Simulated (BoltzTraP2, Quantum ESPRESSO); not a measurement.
## Strain and the band edges of InP

What does a small strain do to the gap and valleys of InP?

Method: DFT PBEsol, scalar-relativistic, plane waves, PseudoDojo norm-conserving pseudopotentials, in Quantum ESPRESSO 7.5.

The database entry behind the starting cell differs from later determinations by our own check (0.1 to 0.3 % short, probably kX units), so it need not match the best structure at ambient conditions.

## (1) The structure

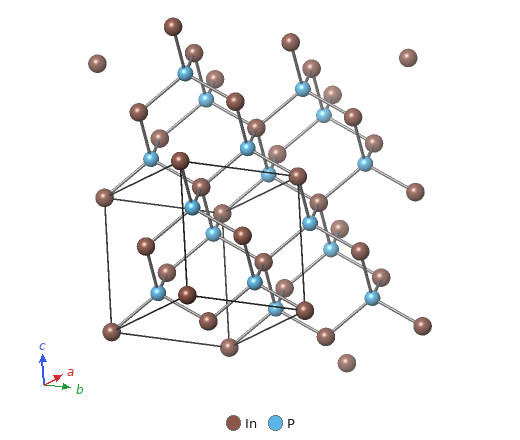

The starting structure, seen from a free direction (indium brown, phosphorus blue). 1×2×2 cells are drawn. This picture shows the conventional cell, with its axes. Bonds to atoms that aren't drawn are left out. Some periodic images of atoms are drawn too.

## (2) Ground state

The self-consistent density of the unstrained cell, on which its band runs build.

Contents of scf.in:

```
&CONTROL
  calculation = 'scf'
  prefix      = 'x'
  outdir      = './tmp'
  pseudo_dir  = './pseudo'
  tprnfor     = .true.
  tstress     = .true.
/
&SYSTEM
  ibrav       = 0
  nat         = 2
  ntyp        = 2
  ecutwfc     = 70.0
  occupations = 'fixed'
  nbnd        = 11
/
&ELECTRONS
  conv_thr         = 1.0d-12
  mixing_beta      = 0.7
  electron_maxstep = 100
/
ATOMIC_SPECIES
 In    114.8180  In.upf
 P      30.9738  P.upf
CELL_PARAMETERS angstrom
     0.000000000    2.930500000    2.930500000
     2.930500000    0.000000000    2.930500000
     2.930500000    2.930500000    0.000000000
ATOMIC_POSITIONS crystal
 In     0.000000000   0.000000000   0.000000000
 P      0.750000000   0.750000000   0.750000000
K_POINTS automatic
 8 8 8 0 0 0
```

Started as:

```sh
> OMP_NUM_THREADS=1 mpirun -n 8 pw.x -nk 8 -in scf.in > scf.out
```

The program printed:

```text
Program PWSCF v.7.5

     This program is part of the open-source Quantum ESPRESSO suite
     for quantum simulation of materials; please cite
         "P. Giannozzi et al., J. Phys.:Condens. Matter 21 395502 (2009);
         "P. Giannozzi et al., J. Phys.:Condens. Matter 29 465901 (2017);
         "P. Giannozzi et al., J. Chem. Phys. 152 154105 (2020);
     in publications or presentations arising from this work. More details at

     Message from routine setup:
[...]
Total force =     0.000000     Total SCF correction =     0.000000

     Computing stress (Cartesian axis) and pressure

          total   stress  (Ry/bohr**3)                   (kbar)     P=        6.97
   0.00004740  -0.00000000   0.00000000            6.97       -0.00        0.00
  -0.00000000   0.00004740   0.00000000           -0.00        6.97        0.00
   0.00000000   0.00000000   0.00004740            0.00        0.00        6.97

     Writing all to output data dir ./tmp/x.save/ :
     XML data file, charge density, pseudopotentials, collected wavefunctions

   JOB DONE.
[key lines of the parts left out:]
!    total energy              =    -146.46772347 Ry
convergence has been achieved in  11 iterations
```

Run time: 4.5 s. Hardware: 8 MPI ranks of Arm Neoverse V2, shared host; peak memory 0.08 GiB.

Numbers from this step:

- free energy: -1992.7949 eV
- energy per atom: -996.3974 eV
- volume per atom: 25.17 Å³
- pressure: 0.697 GPa
- gap on the ground-state mesh: 0.6134 eV

At this level the gap is 0.61 eV on the k-mesh of the self-consistent run, which can miss the band edges.

## (3) Curvature at the band edges

Central differences along 13 directions give the curvature at each extremum. Two step lengths are used, which the caption names.

Contents of bands.in:

```
&CONTROL
  verbosity = 'high'
  calculation = 'bands'
  prefix      = 'x'
  outdir      = './tmp'
  pseudo_dir  = './pseudo'
/
&SYSTEM
  nbnd = 17
  ibrav       = 0
  nat         = 2
  ntyp        = 2
  ecutwfc     = 70.0
  occupations = 'fixed'
/
&ELECTRONS
  diago_full_acc = .true.
  diago_thr_init = 1.0d-9
  conv_thr         = 1.0d-12
  mixing_beta      = 0.7
  electron_maxstep = 100
/
ATOMIC_SPECIES
 In    114.8180  In.upf
 P      30.9738  P.upf
CELL_PARAMETERS angstrom
     0.000000000    2.930500000    2.930500000
     2.930500000    0.000000000    2.930500000
     2.930500000    2.930500000    0.000000000
ATOMIC_POSITIONS crystal
 In     0.000000000   0.000000000   0.000000000
 P      0.750000000   0.750000000   0.750000000
K_POINTS crystal
 159
   0.000000000  0.000000000  0.000000000 1
   0.000000000  0.003731228  0.003731228 1
   0.003731228  0.000000000  0.003731228 1
   0.003731228  0.003731228  0.000000000 1
   0.002638377  0.002638377  0.005276754 1
  -0.002638377  0.002638377  0.000000000 1
   0.002638377  0.005276754  0.002638377 1
  -0.002638377  0.000000000  0.002638377 1
      [... 151 more points cut here ...]
```

Started as:

```sh
> OMP_NUM_THREADS=1 mpirun -n 8 pw.x -nk 8 -in bands.in > bands.out
```

The program printed:

```text
[banner, memory and clock lines left out]
Program PWSCF v.7.5

     Atomic positions and unit cell read from directory:
     ./tmp/x.save/

     Message from routine setup:
     using ibrav=0 with symmetry is DISCOURAGED, use correct ibrav instead

     G-vector sticks info

     bravais-lattice index     =            0
     lattice parameter (alat)  =       7.8317  a.u.
     unit-cell volume          =     339.6658 (a.u.)^3
     number of atoms/cell      =            2
     number of atomic types    =            2
     number of electrons       =        18.00
[...]
k = 0.0053-0.0000 0.0000 (  3383 PWs)   bands (ev):

    -7.1709  -7.1708  -7.1708  -7.0181  -7.0181  -4.5054   7.0358   7.0403
[...]
18.1270

          k =-0.0000 0.0053 0.0000 (  3383 PWs)   bands (ev):

[...]
18.1270

          k = 0.0000-0.0000 0.0053 (  3383 PWs)   bands (ev):

[...]
18.1270

     [... levels at further points cut ...]
          k = 0.0114-0.0114-0.0114 (  3383 PWs)   bands (ev):

    -7.1712  -7.1707  -7.1707  -7.0181  -7.0181  -4.5025   6.9678   7.0373
     7.0373   7.7180  11.0561  11.0618  11.0618  15.4216  16.4021  16.4021
    18.1078

     XML data file, pseudopotentials, collected wavefunctions
```

Run time: 21 s. Hardware: 8 MPI ranks; peak memory 0.08 GiB; 2.7 min of CPU time.

This step gave:

| Quantity | Value |
| --- | --- |
| gap | 0.6134 eV |
| least direct gap at the extrema | 0.6134 eV |

Principal masses from central differences at 0.008 and 0.03 1/Å; none where several bands meet, where no mass tensor could be fitted or where the gap at the point is too small for a parabola; 0.04 and 0.08 1/Å away from Γ, where the plane-wave count jumps with k. Band extrema:

```csv
band,point,k1,k2,k3,valleys in the zone,degeneracy,E - E_VBM (eV),direct gap there (eV),m1 (m_e),m2 (m_e),m3 (m_e),DOS mass of one valley (m_e),conductivity mass (m_e),non-parabolicity (1/eV)
conduction,Γ,0,0,0,1,1,0.6134,0.6134,0.0484,0.0484,0.0484,0.0484,0.0484,1.7
conduction,L,0,0,0.5,4,1,1.399,2.382,0.138,0.138,1.99,0.336,0.2,-
valence,Γ,0,0,0,1,3,0,0.6134,-,-,-,-,-,-
```

The refined gap is 0.613 eV, within a few meV of the value on the ground-state mesh. The valence top is threefold here, which spin–orbit coupling would split.

## (4) Ground state of the strained cell: uniform, +1 %

Uniform scaling of the cell gives the volume potentials and the stiffness against it.

The cell differs from the one that the last finished run ended in (a 4.144 → 4.186 Å, b 4.144 → 4.186 Å, c 4.144 → 4.186 Å).

Changes to scf.in since step 2:

```diff
@@ -17,3 +17,3 @@
 &ELECTRONS
-  conv_thr         = 1.0d-12
+  conv_thr         = 1.0d-10
   mixing_beta      = 0.7
@@ -25,5 +25,5 @@
 CELL_PARAMETERS angstrom
-     0.000000000    2.930500000    2.930500000
-     2.930500000    0.000000000    2.930500000
-     2.930500000    2.930500000    0.000000000
+     0.000000000    2.959805000    2.959805000
+     2.959805000    0.000000000    2.959805000
+     2.959805000    2.959805000    0.000000000
 ATOMIC_POSITIONS crystal
@@ -32,2 +32,2 @@
 K_POINTS automatic
- 8 8 8 0 0 0
+ 6 6 6 0 0 0
```

Started as:

```sh
> OMP_NUM_THREADS=1 mpirun -n 8 pw.x -nk 8 -in scf.in > scf.out
```

The program printed:

```text
[banner, memory and clock lines left out]
Program PWSCF v.7.5

     Message from routine setup:
     using ibrav=0 with symmetry is DISCOURAGED, use correct ibrav instead

     G-vector sticks info

     bravais-lattice index     =            0
     lattice parameter (alat)  =       7.9100  a.u.
     unit-cell volume          =     349.9580 (a.u.)^3
     number of atoms/cell      =            2
     number of atomic types    =            2
     number of electrons       =        18.00
[...]
atom    2 type  2   force =     0.00000000    0.00000000    0.00000000

     Total force =     0.000000     Total SCF correction =     0.000000

     Computing stress (Cartesian axis) and pressure

          total   stress  (Ry/bohr**3)                   (kbar)     P=      -12.55
  -0.00008531  -0.00000000   0.00000000          -12.55       -0.00        0.00
  -0.00000000  -0.00008531  -0.00000000           -0.00      -12.55       -0.00
   0.00000000  -0.00000000  -0.00008531            0.00       -0.00      -12.55

     XML data file, charge density, pseudopotentials, collected wavefunctions
[key lines of the parts left out:]
!    total energy              =    -146.46664768 Ry
convergence has been achieved in  10 iterations
```

Run time: 2.8 s. Hardware: 8 MPI ranks; peak memory 0.25 GiB; 22 s of CPU time.

The run ends at a pressure of -1.26 GPa.

## (5) Strained cell: uniform, +1 %

The levels at the band extrema in this cell.

Contents of bands.in:

```
&CONTROL
  verbosity = 'high'
  calculation = 'bands'
  prefix      = 'x'
  outdir      = './tmp'
  pseudo_dir  = './pseudo'
/
&SYSTEM
  nbnd = 17
  ibrav       = 0
  nat         = 2
  ntyp        = 2
  ecutwfc     = 70.0
  occupations = 'fixed'
/
&ELECTRONS
  diago_full_acc = .true.
  diago_thr_init = 1.0d-9
  conv_thr         = 1.0d-10
  mixing_beta      = 0.7
  electron_maxstep = 100
/
ATOMIC_SPECIES
 In    114.8180  In.upf
 P      30.9738  P.upf
CELL_PARAMETERS angstrom
     0.000000000    2.959805000    2.959805000
     2.959805000    0.000000000    2.959805000
     2.959805000    2.959805000    0.000000000
ATOMIC_POSITIONS crystal
 In     0.000000000   0.000000000   0.000000000
 P      0.750000000   0.750000000   0.750000000
K_POINTS crystal
 2
   0.000000000  0.000000000  0.000000000 1
   0.000000000  0.000000000  0.000000000 1
```

Started as:

```sh
> OMP_NUM_THREADS=1 mpirun -n 8 pw.x -nk 8 -in bands.in > bands.out
```

The program printed:

```text
[banner, memory and clock lines left out]
Program PWSCF v.7.5

     Atomic positions and unit cell read from directory:
     ./tmp/x.save/

     Message from routine setup:
     using ibrav=0 with symmetry is DISCOURAGED, use correct ibrav instead

     Message from routine divide_et_impera:
     suboptimal parallelization: some nodes have no k-points

     G-vector sticks info

     bravais-lattice index     =            0
     lattice parameter (alat)  =       7.9100  a.u.
     unit-cell volume          =     349.9580 (a.u.)^3
     number of atoms/cell      =            2
[...]
Davidson diagonalization with overlap

     Computing kpt #:     1  of     1 on this pool

     ethr =  1.00E-09,  avg # of iterations = 29.0

     End of band structure calculation

          k = 0.0000 0.0000 0.0000 (  3479 PWs)   bands (ev):

    -7.4860  -7.4860  -7.4860  -7.3480  -7.3480  -4.6754   6.6705   6.6705
     6.6705   7.1200  10.6805  10.6805  10.6805  14.8915  16.0009  16.0009
    17.6802

          k = 0.0000 0.0000 0.0000 (  3479 PWs)   bands (ev):

    -7.4860  -7.4860  -7.4860  -7.3480  -7.3480  -4.6754   6.6705   6.6705
     6.6705   7.1200  10.6805  10.6805  10.6805  14.8915  16.0009  16.0009
    17.6802

     XML data file, pseudopotentials, collected wavefunctions
```

Run time: 1.4 s. Hardware: 8 MPI ranks; peak memory 0.25 GiB; 10 s of CPU time.

From the highest filled level of the list; bands 1 to 9 are filled. Levels at the listed points:

```csv
k1,k2,k3,band 7 (eV),band 8 (eV),band 9 (eV),band 10 (eV),band 11 (eV),band 12 (eV)
0,0,0,0,0,0,0.4495,4.01,4.01
0,0,0,0,0,0,0.4495,4.01,4.01
```

## (6) Ground state of the strained cell: uniform, -1 %

The same strain reversed: the difference of the two runs gives the linear term.

The cell differs from the one that the last finished run ended in (a 4.186 → 4.103 Å, b 4.186 → 4.103 Å, c 4.186 → 4.103 Å).

Changes to scf.in since step 4:

```diff
@@ -25,5 +25,5 @@
 CELL_PARAMETERS angstrom
-     0.000000000    2.959805000    2.959805000
-     2.959805000    0.000000000    2.959805000
-     2.959805000    2.959805000    0.000000000
+     0.000000000    2.901195000    2.901195000
+     2.901195000    0.000000000    2.901195000
+     2.901195000    2.901195000    0.000000000
 ATOMIC_POSITIONS crystal
```

Started as:

```sh
> OMP_NUM_THREADS=1 mpirun -n 8 pw.x -nk 8 -in scf.in > scf.out
```

The program printed:

```text
[banner, memory and clock lines left out]
Program PWSCF v.7.5

     Message from routine setup:
     using ibrav=0 with symmetry is DISCOURAGED, use correct ibrav instead

     G-vector sticks info

     bravais-lattice index     =            0
     lattice parameter (alat)  =       7.7534  a.u.
     unit-cell volume          =     329.5774 (a.u.)^3
     number of atoms/cell      =            2
     number of atomic types    =            2
     number of electrons       =        18.00
[...]
atom    2 type  2   force =     0.00000000    0.00000000    0.00000000

     Total force =     0.000000     Total SCF correction =     0.000000

     Computing stress (Cartesian axis) and pressure

          total   stress  (Ry/bohr**3)                   (kbar)     P=       29.58
   0.00020106  -0.00000000   0.00000000           29.58       -0.00        0.00
  -0.00000000   0.00020106  -0.00000000           -0.00       29.58       -0.00
   0.00000000  -0.00000000   0.00020106            0.00       -0.00       29.58

     XML data file, charge density, pseudopotentials, collected wavefunctions
[key lines of the parts left out:]
!    total energy              =    -146.46562033 Ry
convergence has been achieved in   9 iterations
```

Wall time 2.6 s (8 MPI ranks); peak memory 0.25 GiB.

The run ends at a pressure of 2.96 GPa.

## (7) Strained cell: uniform, -1 %

Changes to bands.in since step 5:

```diff
@@ -26,5 +26,5 @@
 CELL_PARAMETERS angstrom
-     0.000000000    2.959805000    2.959805000
-     2.959805000    0.000000000    2.959805000
-     2.959805000    2.959805000    0.000000000
+     0.000000000    2.901195000    2.901195000
+     2.901195000    0.000000000    2.901195000
+     2.901195000    2.901195000    0.000000000
 ATOMIC_POSITIONS crystal
```

Started as:

```sh
> OMP_NUM_THREADS=1 mpirun -n 8 pw.x -nk 8 -in bands.in > bands.out
```

The program printed:

```text
[banner, memory and clock lines left out]
Program PWSCF v.7.5

     Atomic positions and unit cell read from directory:
     ./tmp/x.save/

     Message from routine setup:
     using ibrav=0 with symmetry is DISCOURAGED, use correct ibrav instead

     Message from routine divide_et_impera:
     suboptimal parallelization: some nodes have no k-points

     G-vector sticks info

     bravais-lattice index     =            0
     lattice parameter (alat)  =       7.7534  a.u.
     unit-cell volume          =     329.5774 (a.u.)^3
     number of atoms/cell      =            2
[...]
Davidson diagonalization with overlap

     Computing kpt #:     1  of     1 on this pool

     ethr =  1.00E-09,  avg # of iterations = 33.0

     End of band structure calculation

          k = 0.0000 0.0000 0.0000 (  3287 PWs)   bands (ev):

    -6.8491  -6.8491  -6.8491  -6.6810  -6.6810  -4.3183   7.4416   7.4416
     7.4416   8.2151  11.4495  11.4495  11.4495  15.9437  16.8674  16.8674
    18.5914

          k = 0.0000 0.0000 0.0000 (  3287 PWs)   bands (ev):

    -6.8491  -6.8491  -6.8491  -6.6810  -6.6810  -4.3183   7.4416   7.4416
     7.4416   8.2151  11.4495  11.4495  11.4495  15.9437  16.8674  16.8674
    18.5914

     XML data file, pseudopotentials, collected wavefunctions
```

Elapsed: 1.4 s, on 8 MPI ranks; peak memory 0.25 GiB.

From the highest filled level of the list; bands 1 to 9 are filled. Levels at the listed points:

```csv
k1,k2,k3,band 7 (eV),band 8 (eV),band 9 (eV),band 10 (eV),band 11 (eV),band 12 (eV)
0,0,0,0,0,0,0.7735,4.008,4.008
0,0,0,0,0,0,0.7735,4.008,4.008
```

## (8) Ground state of the strained cell: along z, +1 %

A stretch along z lowers the symmetry: it can split degenerate edges and shift valleys on the z axis against those on x and y.

The cell differs from the one that the last finished run ended in (a 4.103 → 4.165 Å, b 4.103 → 4.165 Å, c 4.103 → 4.144 Å, γ 60.0 → 59.7°).

Changes to scf.in since step 6:

```diff
@@ -25,5 +25,5 @@
 CELL_PARAMETERS angstrom
-     0.000000000    2.901195000    2.901195000
-     2.901195000    0.000000000    2.901195000
-     2.901195000    2.901195000    0.000000000
+     0.000000000    2.930500000    2.959805000
+     2.930500000    0.000000000    2.959805000
+     2.930500000    2.930500000    0.000000000
 ATOMIC_POSITIONS crystal
```

Started as:

```sh
> OMP_NUM_THREADS=1 mpirun -n 8 pw.x -nk 8 -in scf.in > scf.out
```

The program printed:

```text
[banner, memory and clock lines left out]
Program PWSCF v.7.5

     Message from routine setup:
     using ibrav=0 with symmetry is DISCOURAGED, use correct ibrav instead

     G-vector sticks info

     bravais-lattice index     =            0
     lattice parameter (alat)  =       7.8709  a.u.
     unit-cell volume          =     343.0624 (a.u.)^3
     number of atoms/cell      =            2
     number of atomic types    =            2
     number of electrons       =        18.00
[...]
atom    2 type  2   force =     0.00000000   -0.00000000   -0.00000000

     Total force =     0.000000     Total SCF correction =     0.000000

     Computing stress (Cartesian axis) and pressure

          total   stress  (Ry/bohr**3)                   (kbar)     P=        0.14
   0.00001064  -0.00000000  -0.00000000            1.56       -0.00       -0.00
   0.00000000   0.00001064  -0.00000000            0.00        1.56       -0.00
  -0.00000000   0.00000000  -0.00001847           -0.00        0.00       -2.72

     XML data file, charge density, pseudopotentials, collected wavefunctions
[key lines of the parts left out:]
!    total energy              =    -146.46690790 Ry
convergence has been achieved in  10 iterations
```

Run time: 4.3 s. Hardware: 8 MPI ranks; peak memory 0.25 GiB; 33 s of CPU time.

The run ends at a pressure of 0.01 GPa.

## (9) Strained cell: along z, +1 %

Changes to bands.in since step 7:

```diff
@@ -26,5 +26,5 @@
 CELL_PARAMETERS angstrom
-     0.000000000    2.901195000    2.901195000
-     2.901195000    0.000000000    2.901195000
-     2.901195000    2.901195000    0.000000000
+     0.000000000    2.930500000    2.959805000
+     2.930500000    0.000000000    2.959805000
+     2.930500000    2.930500000    0.000000000
 ATOMIC_POSITIONS crystal
```

Started as:

```sh
> OMP_NUM_THREADS=1 mpirun -n 8 pw.x -nk 8 -in bands.in > bands.out
```

The program printed:

```text
[banner, memory and clock lines left out]
Program PWSCF v.7.5

     Atomic positions and unit cell read from directory:
     ./tmp/x.save/

     Message from routine setup:
     using ibrav=0 with symmetry is DISCOURAGED, use correct ibrav instead

     Message from routine divide_et_impera:
     suboptimal parallelization: some nodes have no k-points

     G-vector sticks info

     bravais-lattice index     =            0
     lattice parameter (alat)  =       7.8709  a.u.
     unit-cell volume          =     343.0624 (a.u.)^3
     number of atoms/cell      =            2
[...]
Davidson diagonalization with overlap

     Computing kpt #:     1  of     1 on this pool

     ethr =  1.00E-09,  avg # of iterations = 53.0

     End of band structure calculation

          k = 0.0000 0.0000 0.0000 (  3415 PWs)   bands (ev):

    -7.2790  -7.2762  -7.2762  -7.1303  -7.1292  -4.5586   6.8884   6.9362
     6.9362   7.4770  10.9267  10.9267  10.9420  15.2322  16.2051  16.3597
    17.8346

          k = 0.0000 0.0000 0.0000 (  3415 PWs)   bands (ev):

    -7.2790  -7.2762  -7.2762  -7.1303  -7.1292  -4.5586   6.8884   6.9362
     6.9362   7.4770  10.9267  10.9267  10.9420  15.2322  16.2051  16.3597
    17.8346

     XML data file, pseudopotentials, collected wavefunctions
```

Run time: 1.5 s. Hardware: 8 MPI ranks; peak memory 0.25 GiB; 11 s of CPU time.

From the highest filled level of the list; bands 1 to 9 are filled. Levels at the listed points:

```csv
k1,k2,k3,band 7 (eV),band 8 (eV),band 9 (eV),band 10 (eV),band 11 (eV),band 12 (eV)
0,0,0,-0.0478,0,0,0.5408,3.99,3.99
0,0,0,-0.0478,0,0,0.5408,3.99,3.99
```

(Continued in part 2 of 2.)

[Launcher and loader lines and one remark on files are left out of these logs.]

[Logs are printed without paths, hosts, clocks, repeated set-up lines and the standing remarks that a program may print on its own settings, such as how far it seeks lower states.]

[Hosts, paths, dates, database ids (printed as entryN), source tags and the programs' standing remarks are cut or masked in the printed files.]
